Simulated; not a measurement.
# Which phonons couple to the electrons of TiC

TiC (space group Fm3̄m, No. 225); a = 4.333 Å. Computed with PBE: phonons by linear response on 4 × 4 × 4 wavevectors and couplings interpolated to a 28 × 28 × 28 mesh, at the computed lattice constants.

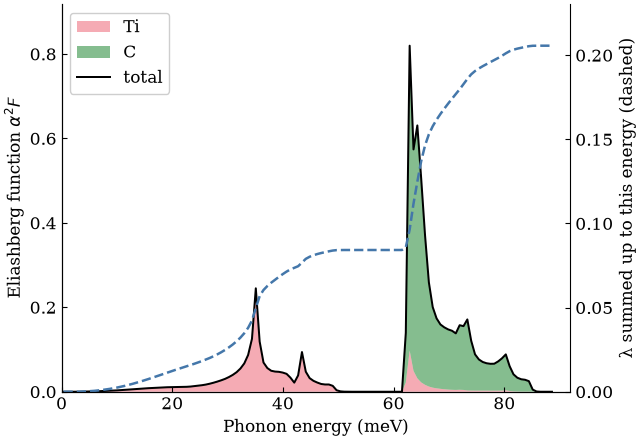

α²F counts the phonons at each energy, weighted by how strongly they scatter electrons at the Fermi level; λ is twice the integral of α²F(ω)/ω. The dashed line ends at λ = 0.21. Phonons under 63.2 meV supply half of it. C accounts for 58 % of λ. The logarithmic mean of the phonon energies, weighted by the coupling, is 48.2 meV. Halving the mesh of the coupling within this run changes λ by 6 %, so it is settled no better than that.

Run time: 35 s on 1 × NVIDIA GB200 (shared by up to 2 runs) with 16 threads of Arm Neoverse V2, shared host (DFPT phonons and electron-phonon coupling, PBE, TiC, 2 atoms, k-mesh 20×20×20, cutoff 420 eV, q-mesh 4×4×4, dense mesh 28×28×28).
